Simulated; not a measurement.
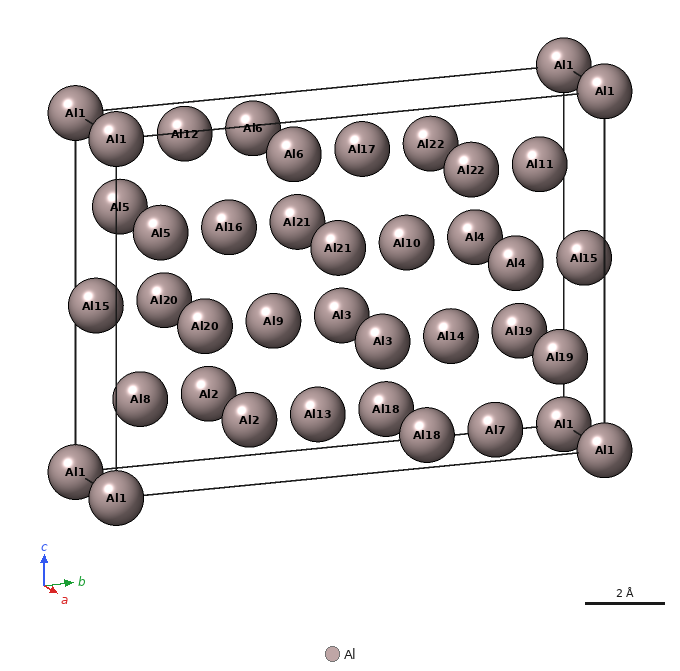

Figure 1. The structure (spheres-only view of the cell of the calculation, seen slightly off an axis; atoms are numbered from 1 in the order of the input). An atom can appear more than once, as a periodic image.

# Run report: Al, single-point calculation

The run: single-point calculation of Al (Fm-3m, 22 atoms in the cell). Method and program: DFT PBE, scalar-relativistic, plane waves, PAW, no spin polarisation.

The structure derives from an entry of the Crystallography Open Database. It belongs to a series of runs on one base structure; here: bulk in the cell of the (3 3 2) plane. Figures and captions count atoms from 1; the log counts them from 0 in places.

## Output
```
Engine: dft, x86_64-unknown-linux-gnu
Pseudopotentials: kind: paw
Pseudopotential: Al, paw, valence charge 3, recommended cutoff 420 eV (normal), Al.paw
Functional definition: PBE
  parameter kappa = 0.804
  parameter beta = 0.06672455060314922
  exchange = pbe_x(kappa = kappa, mu = beta*pi^2/3)
  correlation = pbe_c(beta = beta)
Crystal: 22 atoms, lattice volume = 363.058 Å³
Basis set: ecut = 420 eV, 7087 PW (Γ), exchange–correlation on 40×180×128 points (8 copies of the dense FFT grid, shifted against one another)
Bands: 55, of which v1, the nominal top of the filled ones, is band 33 counted from 1 (32 counted from 0)
Symmetry: 88 space group operations
Space group: Fm-3m (ITA 225), of the structure as read, at distance tolerance 7.1e-5 Å
k-points: 70 of 192
Non-local potential: Al, projectors of the file, l = 0: 2, l = 1: 2, l = 2: 1
PAW form: soft (Blöchl's): semilocal exchange-correlation on the pseudo side does not see the compensation charge
PAW one-centre angular grid: Al, 110 points (default); XC on 64 Gauss nodes
Initial density: superposition of atomic densities (neutral atoms: chi_scale 0, normalization atom), corrected by the library's trained network
Initial wavefunctions: pseudopotential atomic-orbital guess
Functional: x = pbe(κ = 0.804, μ = 0.2195149727645171), c = pbe(β = 0.06672455060314922)
SCF iter   1: F=—  HF=-11825.111248 eV  |F-HF|=—  |Δ(HF+E_count)|=         —  Δρ=4.91e-4  dr2=3.16e-4  ethr=1.77e-3  ⟨swp⟩=7.5  Hψ=18784  notcnv=0  defer=34
preconditioner: auto → Kerker (q_TF=auto, 2.053 Å⁻¹)  [metal: Δε(μ)=0.006 eV  Ē_g=6.916 eV  σ=0.100 eV  W_gap=0.03  n_scr=46 (ndim 8)  ℏωp=15.8 eV  f_vac=0.000  D(μ)=9.28/eV (n_scr^D=46)]
SCF iter   2: F=—  HF=-11825.113011 eV  |F-HF|=—  |Δ(HF+E_count)|=   1.76e-3  Δρ=2.75e-4  dr2=1.06e-4  ethr=4.79e-7  ⟨swp⟩=2.2  Hψ=6701  notcnv=0  defer=45
SCF iter   3: F=—  HF=-11825.113242 eV  |F-HF|=—  |Δ(HF+E_count)|=   2.31e-4  Δρ=2.65e-5  dr2=1.76e-6  ethr=1.60e-7  ⟨swp⟩=2.0  Hψ=5277  notcnv=0  defer=45
SCF iter   4: F=—  HF=-11825.113841 eV  |F-HF|=—  |Δ(HF+E_count)|=   6.00e-4  Δρ=9.27e-6  dr2=2.21e-7  ethr=2.67e-9  ⟨swp⟩=2.0  Hψ=5254  notcnv=0  defer=45
iter 5 did not close the SCF: its close was put off for the readings that it lacked (scf_convergence_deferred on its scf_iter line)
SCF iter   5: F=-11825.113841 eV  HF=-11825.113841 eV  |F-HF|=4.09e-10  |Δ(HF+E_count)|=   4.03e-8  Δρ=7.01e-7  dr2=1.22e-9  ethr=3.34e-10  ⟨swp⟩=2.0  Hψ=5266  notcnv=0  defer=45
SCF iter   6: F=-11825.113841 eV  HF=-11825.113841 eV  |F-HF|=1.82e-12  |Δ(HF+E_count)|=  4.40e-10  Δρ=1.26e-7  dr2=5.51e-11  ethr=1.85e-12  ⟨swp⟩=13.8  Hψ=15727  notcnv=0
SCF 1 converged in 6 iterations: F = -11825.113841 eV  dr2 = 5.51e-11
  greatest PAW one-centre occupation: 0.446 electrons in one spin orbital (limit 2), on the Al atom at site 21 (counted from 0), in its partial waves of l = 0
```

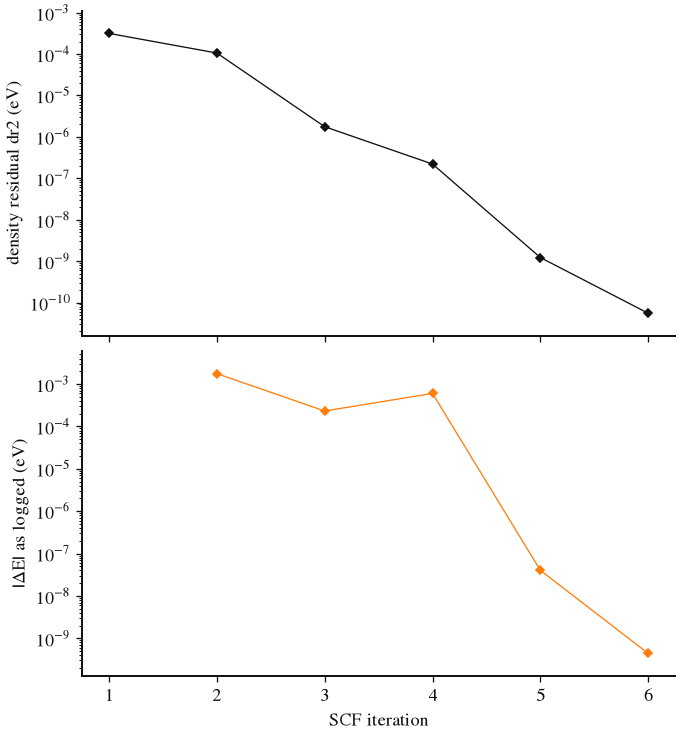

Figure 2. Convergence of the self-consistent field: density residual dr2 and size of the energy change against the SCF iteration. The residual falls at every step.

```
SCF converged after 6 iterations
Free energy (F): -11825.113841 eV
Harris-Foulkes:  -11825.113841 eV  (|F-HF|=1.82e-12)
Internal energy: -11825.067449 eV  (E = F + TS)
E sigma→0 (E₀):  -11825.090645 eV
Entropy (-TS):   -0.046393 eV (-2.109 meV/atom)
Fermi energy:    7.929369 eV
--- Per-component energies (eV) ---
  E_band       = 232.411909
  E_kinetic    = 500.775012
  E_local      = 217.700717  (includes V_loc(G=0)·N_el)
  E_nonlocal   = 226.828638
  E_hartree    = 2.295107
  E_xc         = -874.048789
  E_vxc        = -636.997513  (∫ρ·V_xc dr)
  E_paw        = -10281.374917  (= ΣΔE_a)
  E_vpaw       = -80.485096  (= ΣTr[D̂ρ^β])
  E_aug_tail   = -0.000049  (compensation charges beyond the density's cutoff)
  E_ewald      = -1617.243167
  E_smearing   = -0.046393  (= −TS)
  E_closure    = 0.000000  (closes the sum)
  Σ components = -11825.113841   (vs F -11825.113841, Δ=0.00e0)
--- Forces (eV/Å), atoms counted from 1 ---
  atom   1  Al    -0.00000000     0.00000000    -0.00000000
  atom   2  Al     0.00000000    -0.00000000     0.00000000
  atom   3  Al     0.00000000     0.00000000     0.00000000
  atom   4  Al     0.00000000    -0.00000000    -0.00000000
  atom   5  Al    -0.00000000    -0.00000000     0.00000000
  atom   6  Al     0.00000000     0.00000000     0.00000000
  atom   7  Al     0.00000000    -0.00000000     0.00000000
  atom   8  Al     0.00000000    -0.00000000     0.00000000
  atom   9  Al     0.00000000     0.00000000     0.00000000
  atom  10  Al     0.00000000    -0.00000000     0.00000000
  atom  11  Al    -0.00000000    -0.00000000     0.00000000
  atom  12  Al    -0.00000000    -0.00000000    -0.00000000
  atom  13  Al    -0.00000000    -0.00000000     0.00000000
  atom  14  Al    -0.00000000     0.00000000     0.00000000
  atom  15  Al     0.00000000     0.00000000     0.00000000
  atom  16  Al     0.00000000     0.00000000     0.00000000
  atom  17  Al     0.00000000     0.00000000     0.00000000
  atom  18  Al     0.00000000    -0.00000000    -0.00000000
  atom  19  Al    -0.00000000    -0.00000000     0.00000000
  atom  20  Al    -0.00000000    -0.00000000     0.00000000
  atom  21  Al     0.00000000     0.00000000    -0.00000000
  atom  22  Al    -0.00000000    -0.00000000    -0.00000000
  max |Σ_I F_I| component: 9.01e-24 eV/Å
--- Stress (GPa, compression-positive) ---
        0.426604      -0.000000       0.000000
       -0.000000      -0.497328       0.067919
       -0.000000       0.067919      -0.146404
  P = ⅓ Tr σ = -0.0724 GPa (-0.724 kbar)
--- Band table (eV; the first three rows and the last of 70) ---
  k-point 0: bands = ["-3.1834", "-2.3622", "-2.3622", "-1.5459", "-1.5459", "-0.7342", "-0.7342", "-0.7341", "-0.7341", "0.0726", "0.0726", "1.6684", "1.6684", "1.6738", "1.6738", "3.2470", "3.2470", "4.0190", "4.0190", "4.0347", "4.0347", "4.0624", "4.0624", "5.0243", "5.6134", "5.6134", "6.3049", "6.3049", "6.3387", "6.3738", "6.3738", "9.7368", "9.7368", "10.1681", "10.1681", "10.4259", "10.4259", "10.8773", "10.8773", "10.9268", "10.9268", "11.0936", "11.0936", "11.6138", "11.6138", "11.6932", "11.6932", "13.1666", "13.5397", "13.5398", "14.2055", "14.2055", "14.2367", "14.2367", "14.9425"]
  k-point 1: bands = ["-3.0805", "-2.2599", "-2.2599", "-2.2599", "-1.4441", "-1.4441", "-0.6330", "0.1728", "0.1734", "0.1734", "0.1735", "0.9728", "0.9758", "1.7731", "2.5562", "2.5646", "2.5647", "2.5650", "4.1028", "4.1143", "4.7524", "4.8660", "4.9318", "4.9330", "4.9427", "5.7089", "5.7126", "6.4851", "6.8011", "7.8097", "7.9516", "8.7732", "8.7733", "9.0408", "9.4534", "9.5384", "9.7824", "9.9632", "10.0881", "10.5275", "11.5966", "11.6956", "11.7686", "11.9859", "12.0202", "12.2260", "13.2020", "13.6233", "13.6273", "13.9873", "13.9892", "14.2429", "14.3224", "14.3262", "14.3282"]
  k-point 2: bands = ["-2.7722", "-2.7722", "-1.9535", "-1.9535", "-1.9534", "-1.9534", "0.4734", "0.4734", "0.4749", "0.4749", "0.4750", "0.4750", "1.2749", "1.2749", "1.2750", "1.2750", "3.6297", "3.6297", "3.6365", "3.6365", "4.3621", "4.3621", "4.4518", "4.4518", "6.7699", "6.7699", "7.5084", "7.5084", "7.5399", "7.5399", "7.5410", "7.5410", "7.7549", "7.7549", "9.1764", "9.1764", "9.7736", "9.7736", "10.0481", "10.0481", "10.6927", "10.6927", "12.8061", "12.8061", "12.9958", "12.9958", "13.3152", "13.3152", "13.7797", "13.7797", "13.8900", "13.8900", "14.5837", "14.5837", "14.5909"]
  k-point 69: bands = ["1.8694", "1.8694", "1.8694", "1.8694", "1.8717", "1.8717", "1.8717", "1.8717", "3.3557", "3.3557", "3.4412", "3.4412", "3.4412", "3.4412", "3.5634", "3.5634", "4.8481", "4.8481", "4.8481", "4.8481", "4.9717", "4.9717", "4.9717", "4.9717", "6.5365", "6.5365", "6.5365", "6.5365", "6.5644", "6.5644", "6.5644", "6.5644", "6.5697", "6.5697", "6.5697", "6.5697", "6.8983", "6.8983", "6.8983", "6.8983", "9.4205", "9.4205", "9.4205", "9.4205", "9.8369", "9.8369", "9.8369", "9.8369", "10.9264", "10.9264", "10.9264", "10.9264", "11.3559", "11.3559", "11.3559"]
```

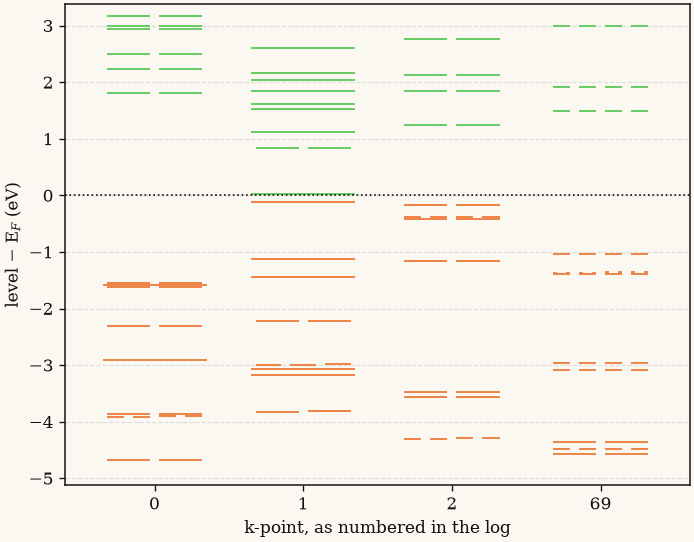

Figure 3. Kohn–Sham levels near the Fermi level (dotted) at the few k-points that the log prints; levels within 0.02 eV of each other stand side by side. The system is metallic on the full mesh.

This output came from the following input.

## The input
```yaml
crystal:
  lattice:
    - [2.857741536, 0.0, 0.0]
    - [0.0, 13.4039959379, 0.0]
    - [0.0, 0.0, 9.4780564227]
  atoms:
    - { symbol: Al, position: [0.0, 0.0, 0.0] }
    - { symbol: Al, position: [0.0, 0.2727272727, 0.1818181818] }
    - { symbol: Al, position: [0.0, 0.5454545455, 0.3636363636] }
    - { symbol: Al, position: [0.0, 0.8181818182, 0.5454545455] }
    - { symbol: Al, position: [1.0, 0.0909090909, 0.7272727273] }
    - { symbol: Al, position: [1.0, 0.3636363636, 0.9090909091] }
    - { symbol: Al, position: [0.5, 0.8181818182, 0.0454545455] }
    - { symbol: Al, position: [0.5, 0.0909090909, 0.2272727273] }
    - { symbol: Al, position: [0.5, 0.3636363636, 0.4090909091] }
    - { symbol: Al, position: [0.5, 0.6363636364, 0.5909090909] }
    - { symbol: Al, position: [0.5, 0.9090909091, 0.7727272727] }
    - { symbol: Al, position: [0.5, 0.1818181818, 0.9545454545] }
    - { symbol: Al, position: [0.5, 0.4545454545, 0.1363636364] }
    - { symbol: Al, position: [0.5, 0.7272727273, 0.3181818182] }
    - { symbol: Al, position: [0.5, 1.0, 0.5] }
    - { symbol: Al, position: [0.5, 0.2727272727, 0.6818181818] }
    - { symbol: Al, position: [0.5, 0.5454545455, 0.8636363636] }
    - { symbol: Al, position: [0.0, 0.6363636364, 0.0909090909] }
    - { symbol: Al, position: [0.0, 0.9090909091, 0.2727272727] }
    - { symbol: Al, position: [1.0, 0.1818181818, 0.4545454545] }
    - { symbol: Al, position: [1.0, 0.4545454545, 0.6363636364] }
    - { symbol: Al, position: [1.0, 0.7272727273, 0.8181818182] }
basis:
  ecutwfc: 420
kpoints:
  mp_grid: { grid: [12, 4, 4] }
hamiltonian:
  xc: pbe
scf:
  occupations: { method: gaussian, width: 0.1 }
output:
  forces: true
  stress: true
  eigenvalues: true
```

Command:
```bash
dft run input.yaml --threads 4 --pin off --max-ram 11264MiB --backend cpu --events-out ev --progress --plain --runs-dir out
```

## Key numbers

| quantity | value |
| --- | --- |
| outcome | converged |
| space group (tolerance 0.01 Å) | Fm-3m (225) |
| electrons treated | 66 |
| free energy | −11825.1138 eV |
| Fermi energy | 7.929 eV |
| gap on the k-point mesh | none (metallic) |
| pressure | −0.07 GPa |
| largest force (length of the vector) | under 0.001 eV/Å |
| hardware | 4 threads of AMD EPYC (Zen 5), 64 GiB of memory available, shared host |
| wall time | 8 s (CPU time 31 s) |
| peak memory | 1.5 GiB |
